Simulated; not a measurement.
# Formation energy of Cl_O in HfO₂

Cl on an O site (Cl_O) in HfO₂ (P2₁/c), in a supercell of 96 atoms, by r²SCAN. Formation energies are given with chemical potentials of the pure elements. For O that is the O-rich limit. Other conditions shift all charge states alike, by an amount that depends on the compounds of Cl too. The solid line is the lowest formation energy, dotted lines continue each charge state, and the slope is the charge.

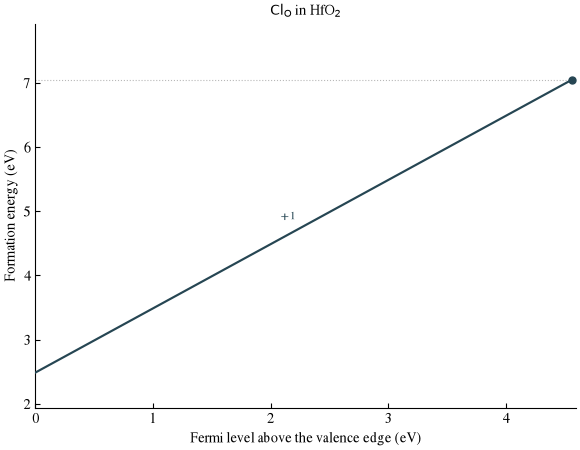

**Which charge state is the lowest with the Fermi level 3.7 eV above the valence edge, and what does the defect cost there?** +1, at 6.19 eV.

**Where is the level ε(+1/0)?** 4.56 eV above the valence edge, which is 0.03 eV below the conduction edge.

**Does it act as a donor or an acceptor when the Fermi level is in the middle of the gap?** As a donor: it is positively charged.

Levels within about 0.2 eV of a band edge can't be told from shallow ones in a cell of 96 atoms. Charge states from +1 to 0 were run. The corrections for finite cell size reach 0.21 eV. The gap is 4.60 eV in r²SCAN, as a rule still less than the measured one. The chemical potential of Cl is that of the pure element; where a compound with the host's elements holds it more firmly, the true limit is lower, which raises all these energies alike and leaves the levels alone.

Values given without a source come from calculations.

Measured cost of this study's runs, whether or not they are used above, on shared hosts:

| run | level | formula | atoms | charge | k-mesh | cutoff | hardware | runs | wall time |
| --- | --- | --- | --- | --- | --- | --- | --- | --- | --- |
| cell relaxation | r2SCAN | HfO2 | 12 | 0 | 6×6×6 | 500 eV | 1 × NVIDIA GB200 with 32 threads of Arm Neoverse V2 | 1 | 7.1 s |
| relaxation of atoms | r2SCAN | HfO2 | 96 | 0 | 1×1×1 | 500 eV | 1 × NVIDIA GB200 with 32 threads of Arm Neoverse V2 | 2 | 3.5 to 6.8 s each |
| SCF | r2SCAN | HfO2 | 12 | 0 | 6×6×6 | 500 eV | 1 × NVIDIA GB200 with 32 threads of Arm Neoverse V2 | 1 | 2.5 s |
| SCF | r2SCAN | HfO2 | 96 | 0 | 1×1×1 | 500 eV | 1 × NVIDIA GB200 with 32 threads of Arm Neoverse V2 | 1 | 2.6 s |
| relaxation of atoms | r2SCAN, spin-polarised | Hf32ClO63 | 96 | 0 | 1×1×1 | 500 eV | 1 × NVIDIA GB200 with 32 threads of Arm Neoverse V2 | 1 | 12 s |
| relaxation of atoms | r2SCAN | Hf32ClO63 | 96 | +1 | 1×1×1 | 500 eV | 1 × NVIDIA GB200 with 32 threads of Arm Neoverse V2 | 1 | 7.7 s |
| relaxation of atoms | r2SCAN | HfO2 | 24 | 0 | 1×2×2 | 500 eV | 1 × NVIDIA GB200 with 32 threads of Arm Neoverse V2 | 1 | 2.3 s |
| SCF and fields at the nuclei, from a saved state | r2SCAN, spin-polarised | Hf32ClO63 | 96 | 0 | 2×2×2 | 500 eV | 1 × NVIDIA GB200 with 32 threads of Arm Neoverse V2 | 1 | 16 s |
| SCF, from a saved state | r2SCAN | Hf32ClO63 | 96 | +1 | 2×2×2 | 500 eV | 1 × NVIDIA GB200 with 32 threads of Arm Neoverse V2 | 1 | 6 s |
| SCF and bands | r2SCAN | HfO2 | 24 | 0 | 2×4×4 | 500 eV | 1 × NVIDIA GB200 with 32 threads of Arm Neoverse V2 | 1 | 7 s |
| place-levels (post-processing) | r2SCAN | Hf32ClO63 | 96 | 0 | – | – | 32 threads of Arm Neoverse V2 | 1 | 0.14 s |

Each time is that of one step. Some steps read the files of earlier runs, which need not all be listed here.
